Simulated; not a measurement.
# Collinear magnetic orders of CoSb2O6, part 2 of 3

Aim: find out whether CoSb2O6 carries moments, and which collinear order costs least.

Plane-wave spin-polarised DFT; first run at PBEsol with U = 3.5 eV on Co d; each input names its own settings.

So far, largest site moment (μB): step 2 (order 1, typed as ferro ++) 2.55; step 3 (run 2 (antiferro q=(1/2,1/2,0) +−+−)) 2.55.

## 4. Run 3 (antiferro +−)

Level of this step: PBEsol with U = 3.5 eV on Co d; plane-wave spin-polarised DFT, collinear, default PAW files, self-consistent single point.

A self-consistent run from these starting moments shows which magnetic state they lead to.

To compare like with like, the orbital state of the lowest run so far is carried over.

Contents of input.yaml:

```yaml
crystal:
  lattice:
    - [4.6495, 0.0, 0.0]
    - [0.0, 4.6495, 0.0]
    - [0.0, 0.0, 9.2763]
  atoms:
    - { symbol: Co, position: [0.0, 0.0, 0.0], spin: 3.0 }
    - { symbol: Co, position: [0.5, 0.5, 0.5], spin: -3.0 }
    - { symbol: Sb, position: [0.0, 0.0, 0.3358] }
    - { symbol: Sb, position: [0.5, 0.5, 0.8358] }
    - { symbol: Sb, position: [0.5, 0.5, 0.1642] }
    - { symbol: Sb, position: [0.0, 0.0, 0.6642] }
    - { symbol: O, position: [0.3026, 0.3026, 0.3264] }
    - { symbol: O, position: [0.1974, 0.8026, 0.8264] }
    - { symbol: O, position: [0.6974, 0.6974, 0.3264] }
    - { symbol: O, position: [0.8026, 0.1974, 0.8264] }
    - { symbol: O, position: [0.8026, 0.1974, 0.1736] }
    - { symbol: O, position: [0.6974, 0.6974, 0.6736] }
    - { symbol: O, position: [0.1974, 0.8026, 0.1736] }
    - { symbol: O, position: [0.3026, 0.3026, 0.6736] }
    - { symbol: O, position: [0.3082, 0.3082, 0.0] }
    - { symbol: O, position: [0.1918, 0.8082, 0.5] }
    - { symbol: O, position: [0.6918, 0.6918, 0.0] }
    - { symbol: O, position: [0.8082, 0.1918, 0.5] }
magnetization:
  spin_polarized: true
kpoints:
  mp_grid: { grid: [6, 6, 4] }
hamiltonian:
  xc: pbesol
  hubbard:
    occupation_matrices:
      a0_more:
        matrix:
          - [0.9903, 0.0, 0.0, 0.0, 0.0011]
          - [0.0, 0.9938, 0.0012, 0.0, 0.0]
          - [0.0, 0.0012, 0.9938, 0.0, 0.0]
          - [0.0, 0.0, 0.0, 0.998, 0.0]
          - [0.0011, 0.0, 0.0, 0.0, 0.9911]
      a0_less:
        matrix:
          - [0.5449, 0.0, 0.0, 0.0, 0.414]
          - [0.0, 0.5685, 0.4191, 0.0, 0.0]
          - [0.0, 0.4191, 0.5685, 0.0, 0.0]
          - [0.0, 0.0, 0.0, 0.0519, 0.0]
          - [0.414, 0.0, 0.0, 0.0, 0.5869]
      a1_more:
        matrix:
          - [0.9903, 0.0, 0.0, 0.0, -0.0011]
          - [0.0, 0.9938, -0.0012, 0.0, 0.0]
          - [0.0, -0.0012, 0.9938, 0.0, 0.0]
          - [0.0, 0.0, 0.0, 0.998, 0.0]
          - [-0.0011, 0.0, 0.0, 0.0, 0.9911]
      a1_less:
        matrix:
          - [0.5449, 0.0, 0.0, 0.0, -0.414]
          - [0.0, 0.5685, -0.4191, 0.0, 0.0]
          - [0.0, -0.4191, 0.5685, 0.0, 0.0]
          - [0.0, 0.0, 0.0, 0.0519, 0.0]
          - [-0.414, 0.0, 0.0, 0.0, 0.5869]
    sites:
      - { site: 0, l: d, u_eff: 3.5, starting_ns: [{ spin: up, occupation_matrix: a0_more }, { spin: down, occupation_matrix: a0_less }] }
      - { site: 1, l: d, u_eff: 3.5, starting_ns: [{ spin: up, occupation_matrix: a1_less }, { spin: down, occupation_matrix: a1_more }] }
    projectors: ortho-atomic
scf:
  occupations: { method: fermi_dirac, width: 0.05 }
  lower_state_search: "off"
checkpoint:
  write: ground.run
  compress: false
  write_wavefunctions: false
  write_every: 100000
```

Command:

```bash
> dft run input.yaml --threads 32 --pin off --max-ram 92160MiB --backend cuda --events-out ev --progress --plain --runs-dir out --max-vram 78GiB
```

Numbers of over 12 decimals in the logs are rounded to 6 here.

What it wrote:

```text
[...]
device memory: the entry about to start is reckoned to put 15.9 GiB on a device that reports 171.0 GiB free (of which the cap on the GPU budget leaves the run 78.0 GiB)
GPU FFT provider: cuFFT
GPU libraries: cuBLAS 13.8.1, cuFFT 12.4.0, cuSOLVER 12.3.2
GPU matrix products: emulated (plane waves: as basis.precision tells), large ones in fixed point in workspaces of 1.00 GiB
[...]
Free energy (F): -42539.222532 eV
[...]
Internal energy: -42539.222474 eV  (E = F + TS)
E sigma→0 (E₀):  -42539.222503 eV
Entropy (-TS):   -0.000057 eV (-0.003 meV/atom)
Fermi energy:    10.782847 eV
[...]
--- Specified on-site occupations, and those of the state reported ---
  electrons in the specified blocks: 14.5754 specified, 14.5766 found
[...]
Occupation matrices written to <dir>
[key lines of the parts left out:]
SCF converged after 16 iterations
Magnetization: 0.0000 μB (83.0000 up, 83.0000 down)
```

Elapsed: 3.6 s, on 1 × NVIDIA GB200 with 32 threads of Arm Neoverse V2, shared host; peak memory 1.2 GiB.

Site moment by atom:

| atom | site moment (μB) |
| --- | --- |
| Co1 | 2.55 |
| Co2 | -2.55 |
| Sb3 | 0.00 |
| Sb4 | 0.00 |
| Sb5 | 0.00 |
| Sb6 | 0.00 |
| O7 | -0.03 |
| O8 | 0.03 |
| O9 | -0.03 |
| O10 | 0.03 |
| O11 | 0.03 |
| O12 | -0.03 |
| O13 | 0.03 |
| O14 | -0.03 |
| O15 | 0.04 |
| O16 | -0.04 |
| O17 | 0.04 |
| O18 | -0.04 |

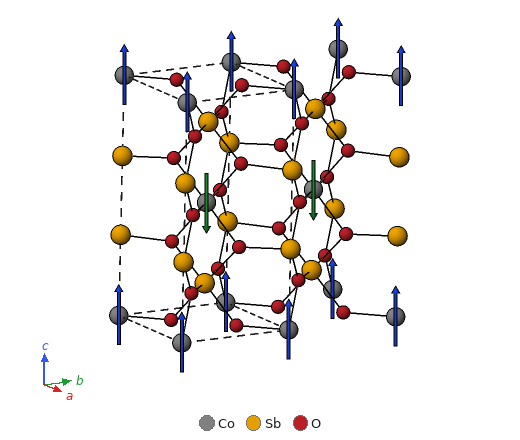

Site moment as arrows, the longest 2.55 μB. Up and down stand for the sign. Arrows give size and sign along the axis of quantisation, drawn up and down the page. The two directions have two colours. 1×2×1 cells are drawn. Some periodic images of atoms are drawn too.

The run ends antiferromagnetic, with moments up to 2.55 μB, 0.182 meV an atom above the first run in free energy.

## 5. Start 4: antiferro q=(0,1/2,0) +−+−

The shells start from the occupation matrices of the lowest run so far, in the hope that the orders share one orbital state.

The cell is doubled to 36 atoms to hold this order.

Contents of input.yaml:

```yaml
crystal:
  lattice:
    - [4.6495, 0.0, 0.0]
    - [0.0, 9.299, 0.0]
    - [0.0, 0.0, 9.2763]
  atoms:
    - { symbol: Co, position: [0.0, 0.0, 0.0], spin: 3.0 }
    - { symbol: Co, position: [0.0, 0.5, 0.0], spin: -3.0 }
    - { symbol: Co, position: [0.5, 0.25, 0.5], spin: 3.0 }
    - { symbol: Co, position: [0.5, 0.75, 0.5], spin: -3.0 }
    - { symbol: Sb, position: [0.0, 0.0, 0.3358] }
    - { symbol: Sb, position: [0.0, 0.5, 0.3358] }
    - { symbol: Sb, position: [0.5, 0.25, 0.8358] }
    - { symbol: Sb, position: [0.5, 0.75, 0.8358] }
    - { symbol: Sb, position: [0.5, 0.25, 0.1642] }
    - { symbol: Sb, position: [0.5, 0.75, 0.1642] }
    - { symbol: Sb, position: [0.0, 0.0, 0.6642] }
    - { symbol: Sb, position: [0.0, 0.5, 0.6642] }
    - { symbol: O, position: [0.3026, 0.1513, 0.3264] }
    - { symbol: O, position: [0.3026, 0.6513, 0.3264] }
    - { symbol: O, position: [0.1974, 0.4013, 0.8264] }
    - { symbol: O, position: [0.1974, 0.9013, 0.8264] }
    - { symbol: O, position: [0.6974, 0.3487, 0.3264] }
    - { symbol: O, position: [0.6974, 0.8487, 0.3264] }
    - { symbol: O, position: [0.8026, 0.0987, 0.8264] }
    - { symbol: O, position: [0.8026, 0.5987, 0.8264] }
    - { symbol: O, position: [0.8026, 0.0987, 0.1736] }
    - { symbol: O, position: [0.8026, 0.5987, 0.1736] }
    - { symbol: O, position: [0.6974, 0.3487, 0.6736] }
    - { symbol: O, position: [0.6974, 0.8487, 0.6736] }
    - { symbol: O, position: [0.1974, 0.4013, 0.1736] }
    - { symbol: O, position: [0.1974, 0.9013, 0.1736] }
    - { symbol: O, position: [0.3026, 0.1513, 0.6736] }
    - { symbol: O, position: [0.3026, 0.6513, 0.6736] }
    - { symbol: O, position: [0.3082, 0.1541, 0.0] }
    - { symbol: O, position: [0.3082, 0.6541, 0.0] }
    - { symbol: O, position: [0.1918, 0.4041, 0.5] }
    - { symbol: O, position: [0.1918, 0.9041, 0.5] }
    - { symbol: O, position: [0.6918, 0.3459, 0.0] }
    - { symbol: O, position: [0.6918, 0.8459, 0.0] }
    - { symbol: O, position: [0.8082, 0.0959, 0.5] }
    - { symbol: O, position: [0.8082, 0.5959, 0.5] }
magnetization:
  spin_polarized: true
kpoints:
  mp_grid: { grid: [6, 3, 4] }
hamiltonian:
  xc: pbesol
  hubbard:
    occupation_matrices:
      a0_more:
        matrix:
          - [0.9903, 0.0, 0.0, 0.0, 0.0011]
          - [0.0, 0.9938, 0.0012, 0.0, 0.0]
          - [0.0, 0.0012, 0.9938, 0.0, 0.0]
          - [0.0, 0.0, 0.0, 0.998, 0.0]
          - [0.0011, 0.0, 0.0, 0.0, 0.9911]
      a0_less:
        matrix:
          - [0.5449, 0.0, 0.0, 0.0, 0.414]
          - [0.0, 0.5685, 0.4191, 0.0, 0.0]
          - [0.0, 0.4191, 0.5685, 0.0, 0.0]
          - [0.0, 0.0, 0.0, 0.0519, 0.0]
          - [0.414, 0.0, 0.0, 0.0, 0.5869]
      a1_more:
        matrix:
          - [0.9903, 0.0, 0.0, 0.0, -0.0011]
          - [0.0, 0.9938, -0.0012, 0.0, 0.0]
          - [0.0, -0.0012, 0.9938, 0.0, 0.0]
          - [0.0, 0.0, 0.0, 0.998, 0.0]
          - [-0.0011, 0.0, 0.0, 0.0, 0.9911]
      a1_less:
        matrix:
          - [0.5449, 0.0, 0.0, 0.0, -0.414]
          - [0.0, 0.5685, -0.4191, 0.0, 0.0]
          - [0.0, -0.4191, 0.5685, 0.0, 0.0]
          - [0.0, 0.0, 0.0, 0.0519, 0.0]
          - [-0.414, 0.0, 0.0, 0.0, 0.5869]
    sites:
      - { site: 0, l: d, u_eff: 3.5, starting_ns: [{ spin: up, occupation_matrix: a0_more }, { spin: down, occupation_matrix: a0_less }] }
      - { site: 1, l: d, u_eff: 3.5, starting_ns: [{ spin: up, occupation_matrix: a0_less }, { spin: down, occupation_matrix: a0_more }] }
      - { site: 2, l: d, u_eff: 3.5, starting_ns: [{ spin: up, occupation_matrix: a1_more }, { spin: down, occupation_matrix: a1_less }] }
      - { site: 3, l: d, u_eff: 3.5, starting_ns: [{ spin: up, occupation_matrix: a1_less }, { spin: down, occupation_matrix: a1_more }] }
    projectors: ortho-atomic
scf:
  occupations: { method: fermi_dirac, width: 0.05 }
  lower_state_search: "off"
checkpoint:
  write: ground.run
  compress: false
  write_wavefunctions: false
  write_every: 100000
```

What it wrote:

```text
[...]
GPU FFT provider: cuFFT
GPU libraries: cuBLAS 13.8.1, cuFFT 12.4.0, cuSOLVER 12.3.2
[...]
Crystal: 36 atoms, lattice volume = 401.067 Å³
Basis set: ecut = 420 eV, 7827 PW (Γ)
Bands: 208, of which v1, the nominal top of the filled ones, is band 166 counted from 1 (165 counted from 0)
Symmetry: 4 space group operations
[...]
Free energy (F): -85078.479473 eV
[...]
Internal energy: -85078.479424 eV  (E = F + TS)
E sigma→0 (E₀):  -85078.479449 eV
Entropy (-TS):   -0.000049 eV (-0.001 meV/atom)
Fermi energy:    10.735510 eV
[...]
--- Specified on-site occupations, and those of the state reported ---
  electrons in the specified blocks: 29.1508 specified, 29.1613 found
[...]
Occupation matrices written to <dir>
[key lines of the parts left out:]
SCF converged after 13 iterations
Magnetization: 0.0000 μB (166.0000 up, 166.0000 down)
```

The job ended after 4.8 s (1 × NVIDIA GB200 with 32 threads; peak memory 1.7 GiB; 38 s of CPU time).

The run ends antiferromagnetic, with moments up to 2.54 μB, 0.774 meV an atom below the first run in free energy.

## 6. Start 5: antiferro q=(0,0,1/2) +−+−

The shells start from the occupation matrices of the lowest run so far, in the hope that the orders share one orbital state.

This order needs a doubled cell of 36 atoms.

This run holds the same structure in another cell (b 9.299 → 4.649 Å, c 9.276 → 18.553 Å).

Contents of input.yaml:

```yaml
crystal:
  lattice:
    - [4.6495, 0.0, 0.0]
    - [0.0, 4.6495, 0.0]
    - [0.0, 0.0, 18.5526]
  atoms:
    - { symbol: Co, position: [0.0, 0.0, 0.0], spin: 3.0 }
    - { symbol: Co, position: [0.0, 0.0, 0.5], spin: -3.0 }
    - { symbol: Co, position: [0.5, 0.5, 0.25], spin: 3.0 }
    - { symbol: Co, position: [0.5, 0.5, 0.75], spin: -3.0 }
    - { symbol: Sb, position: [0.0, 0.0, 0.1679] }
    - { symbol: Sb, position: [0.0, 0.0, 0.6679] }
    - { symbol: Sb, position: [0.5, 0.5, 0.4179] }
    - { symbol: Sb, position: [0.5, 0.5, 0.9179] }
    - { symbol: Sb, position: [0.5, 0.5, 0.0821] }
    - { symbol: Sb, position: [0.5, 0.5, 0.5821] }
    - { symbol: Sb, position: [0.0, 0.0, 0.3321] }
    - { symbol: Sb, position: [0.0, 0.0, 0.8321] }
    - { symbol: O, position: [0.3026, 0.3026, 0.1632] }
    - { symbol: O, position: [0.3026, 0.3026, 0.6632] }
    - { symbol: O, position: [0.1974, 0.8026, 0.4132] }
    - { symbol: O, position: [0.1974, 0.8026, 0.9132] }
    - { symbol: O, position: [0.6974, 0.6974, 0.1632] }
    - { symbol: O, position: [0.6974, 0.6974, 0.6632] }
    - { symbol: O, position: [0.8026, 0.1974, 0.4132] }
    - { symbol: O, position: [0.8026, 0.1974, 0.9132] }
    - { symbol: O, position: [0.8026, 0.1974, 0.0868] }
    - { symbol: O, position: [0.8026, 0.1974, 0.5868] }
    - { symbol: O, position: [0.6974, 0.6974, 0.3368] }
    - { symbol: O, position: [0.6974, 0.6974, 0.8368] }
    - { symbol: O, position: [0.1974, 0.8026, 0.0868] }
    - { symbol: O, position: [0.1974, 0.8026, 0.5868] }
    - { symbol: O, position: [0.3026, 0.3026, 0.3368] }
    - { symbol: O, position: [0.3026, 0.3026, 0.8368] }
    - { symbol: O, position: [0.3082, 0.3082, 0.0] }
    - { symbol: O, position: [0.3082, 0.3082, 0.5] }
    - { symbol: O, position: [0.1918, 0.8082, 0.25] }
    - { symbol: O, position: [0.1918, 0.8082, 0.75] }
    - { symbol: O, position: [0.6918, 0.6918, 0.0] }
    - { symbol: O, position: [0.6918, 0.6918, 0.5] }
    - { symbol: O, position: [0.8082, 0.1918, 0.25] }
    - { symbol: O, position: [0.8082, 0.1918, 0.75] }
magnetization:
  spin_polarized: true
kpoints:
  mp_grid: { grid: [6, 6, 2] }
hamiltonian:
  xc: pbesol
  hubbard:
    occupation_matrices:
      a0_more:
        matrix:
          - [0.9898, 0.0, 0.0, 0.0, 0.0015]
          - [0.0, 0.9938, 0.0012, 0.0, 0.0]
          - [0.0, 0.0012, 0.9937, 0.0, 0.0]
          - [0.0, 0.0, 0.0, 0.998, 0.0]
          - [0.0015, 0.0, 0.0, 0.0, 0.9903]
      a0_less:
        matrix:
          - [0.5481, 0.0, 0.0, 0.0002, 0.4127]
          - [0.0, 0.5686, 0.4193, 0.0, 0.0]
          - [0.0, 0.4193, 0.5681, 0.0, 0.0]
          - [0.0002, 0.0, 0.0, 0.0519, 0.0001]
          - [0.4127, 0.0, 0.0, 0.0001, 0.5873]
      a1_more:
        matrix:
          - [0.9898, 0.0, 0.0, 0.0, -0.0015]
          - [0.0, 0.9938, -0.0012, 0.0, 0.0]
          - [0.0, -0.0012, 0.9937, 0.0, 0.0]
          - [0.0, 0.0, 0.0, 0.998, 0.0]
          - [-0.0015, 0.0, 0.0, 0.0, 0.9903]
      a1_less:
        matrix:
          - [0.5481, 0.0, 0.0, 0.0002, -0.4127]
          - [0.0, 0.5686, -0.4193, 0.0, 0.0]
          - [0.0, -0.4193, 0.5681, 0.0, 0.0]
          - [0.0002, 0.0, 0.0, 0.0519, -0.0001]
          - [-0.4127, 0.0, 0.0, -0.0001, 0.5873]
    sites:
      - { site: 0, l: d, u_eff: 3.5, starting_ns: [{ spin: up, occupation_matrix: a0_more }, { spin: down, occupation_matrix: a0_less }] }
      - { site: 1, l: d, u_eff: 3.5, starting_ns: [{ spin: up, occupation_matrix: a0_less }, { spin: down, occupation_matrix: a0_more }] }
      - { site: 2, l: d, u_eff: 3.5, starting_ns: [{ spin: up, occupation_matrix: a1_more }, { spin: down, occupation_matrix: a1_less }] }
      - { site: 3, l: d, u_eff: 3.5, starting_ns: [{ spin: up, occupation_matrix: a1_less }, { spin: down, occupation_matrix: a1_more }] }
    projectors: ortho-atomic
scf:
  occupations: { method: fermi_dirac, width: 0.05 }
  lower_state_search: "off"
checkpoint:
  write: ground.run
  compress: false
  write_wavefunctions: false
  write_every: 100000
```

What it wrote:

```text
[...]
Free energy (F): -85078.448953 eV
[...]
Internal energy: -85078.448879 eV  (E = F + TS)
E sigma→0 (E₀):  -85078.448916 eV
Entropy (-TS):   -0.000074 eV (-0.002 meV/atom)
Fermi energy:    10.757432 eV
[...]
--- Specified on-site occupations, and those of the state reported ---
  electrons in the specified blocks: 29.1584 specified, 29.1535 found
[...]
Occupation matrices written to <dir>
[key lines of the parts left out:]
SCF converged after 15 iterations
Magnetization: -0.0000 μB (166.0000 up, 166.0000 down)
```

Run time: 5.1 s. Hardware: 1 × NVIDIA GB200 with 32 threads; peak memory 2 GiB; 61 s of CPU time.

The run ends antiferromagnetic, with moments up to 2.55 μB, 0.0741 meV an atom above the first run in free energy.

## 7. Order 6, typed as ferro ++

The same order again, its shells started from the orbital state of the lowest run.

Contents of input.yaml:

```yaml
crystal:
  lattice:
    - [4.6495, 0.0, 0.0]
    - [0.0, 4.6495, 0.0]
    - [0.0, 0.0, 9.2763]
  atoms:
    - { symbol: Co, position: [0.0, 0.0, 0.0], spin: 3.0 }
    - { symbol: Co, position: [0.5, 0.5, 0.5], spin: 3.0 }
    - { symbol: Sb, position: [0.0, 0.0, 0.3358] }
    - { symbol: Sb, position: [0.5, 0.5, 0.8358] }
    - { symbol: Sb, position: [0.5, 0.5, 0.1642] }
    - { symbol: Sb, position: [0.0, 0.0, 0.6642] }
    - { symbol: O, position: [0.3026, 0.3026, 0.3264] }
    - { symbol: O, position: [0.1974, 0.8026, 0.8264] }
    - { symbol: O, position: [0.6974, 0.6974, 0.3264] }
    - { symbol: O, position: [0.8026, 0.1974, 0.8264] }
    - { symbol: O, position: [0.8026, 0.1974, 0.1736] }
    - { symbol: O, position: [0.6974, 0.6974, 0.6736] }
    - { symbol: O, position: [0.1974, 0.8026, 0.1736] }
    - { symbol: O, position: [0.3026, 0.3026, 0.6736] }
    - { symbol: O, position: [0.3082, 0.3082, 0.0] }
    - { symbol: O, position: [0.1918, 0.8082, 0.5] }
    - { symbol: O, position: [0.6918, 0.6918, 0.0] }
    - { symbol: O, position: [0.8082, 0.1918, 0.5] }
magnetization:
  spin_polarized: true
kpoints:
  mp_grid: { grid: [6, 6, 4] }
hamiltonian:
  xc: pbesol
  hubbard:
    occupation_matrices:
      a0_more:
        matrix:
          - [0.9898, 0.0, 0.0, 0.0, 0.0015]
          - [0.0, 0.9938, 0.0012, 0.0, 0.0]
          - [0.0, 0.0012, 0.9937, 0.0, 0.0]
          - [0.0, 0.0, 0.0, 0.998, 0.0]
          - [0.0015, 0.0, 0.0, 0.0, 0.9903]
      a0_less:
        matrix:
          - [0.5481, 0.0, 0.0, 0.0002, 0.4127]
          - [0.0, 0.5686, 0.4193, 0.0, 0.0]
          - [0.0, 0.4193, 0.5681, 0.0, 0.0]
          - [0.0002, 0.0, 0.0, 0.0519, 0.0001]
          - [0.4127, 0.0, 0.0, 0.0001, 0.5873]
      a1_more:
        matrix:
          - [0.9898, 0.0, 0.0, 0.0, -0.0015]
          - [0.0, 0.9938, -0.0012, 0.0, 0.0]
          - [0.0, -0.0012, 0.9937, 0.0, 0.0]
          - [0.0, 0.0, 0.0, 0.998, 0.0]
          - [-0.0015, 0.0, 0.0, 0.0, 0.9903]
      a1_less:
        matrix:
          - [0.5481, 0.0, 0.0, 0.0002, -0.4127]
          - [0.0, 0.5686, -0.4193, 0.0, 0.0]
          - [0.0, -0.4193, 0.5681, 0.0, 0.0]
          - [0.0002, 0.0, 0.0, 0.0519, -0.0001]
          - [-0.4127, 0.0, 0.0, -0.0001, 0.5873]
    sites:
      - { site: 0, l: d, u_eff: 3.5, starting_ns: [{ spin: up, occupation_matrix: a0_more }, { spin: down, occupation_matrix: a0_less }] }
      - { site: 1, l: d, u_eff: 3.5, starting_ns: [{ spin: up, occupation_matrix: a1_more }, { spin: down, occupation_matrix: a1_less }] }
    projectors: ortho-atomic
scf:
  occupations: { method: fermi_dirac, width: 0.05 }
  lower_state_search: "off"
checkpoint:
  write: ground.run
  compress: false
  write_wavefunctions: false
  write_every: 100000
```

What it wrote:

```text
[...]
GPU FFT provider: cuFFT
GPU libraries: cuBLAS 13.8.1, cuFFT 12.4.0, cuSOLVER 12.3.2
[...]
Crystal: 18 atoms, lattice volume = 200.534 Å³
Basis set: ecut = 420 eV, 3903 PW (Γ)
Bands: 104, of which v1, the nominal top of the filled ones, is band 83 counted from 1 (82 counted from 0)
Symmetry: 8 space group operations
k-points: 48 of 144
[...]
Free energy (F): -42539.225811 eV
[...]
Internal energy: -42539.225782 eV  (E = F + TS)
E sigma→0 (E₀):  -42539.225797 eV
Entropy (-TS):   -0.000029 eV (-0.002 meV/atom)
Fermi energy:    10.730021 eV
[...]
--- Specified on-site occupations, and those of the state reported ---
  electrons in the specified blocks: 14.5792 specified, 14.5768 found
[...]
Occupation matrices written to <dir>
[key lines of the parts left out:]
SCF converged after 13 iterations
Magnetization: 6.0000 μB (86.0000 up, 80.0000 down)
```

It took 3.1 s on 1 × NVIDIA GB200 with 32 threads; peak memory 1.3 GiB; 38 s of CPU time.

The run ends ferromagnetic, with moments up to 2.55 μB.

It ends on the same state as the earlier run of this order.

(Continued in part 3 of 3.)

[Logs and program files are shortened in this print: banners, set-up blocks, solver, clock and traceback lines can be left out without a mark of their own.]

[Logs are printed without paths, hosts, clocks, repeated set-up lines and the standing remarks that a program may print on its own settings, such as how far it seeks lower states.]

[Hosts, paths, dates, database ids (printed as entryN), source tags and the programs' standing remarks are cut or masked in the printed files.]

[Where a cell is said to come from a database of computed structures, the database is the Materials Project.]
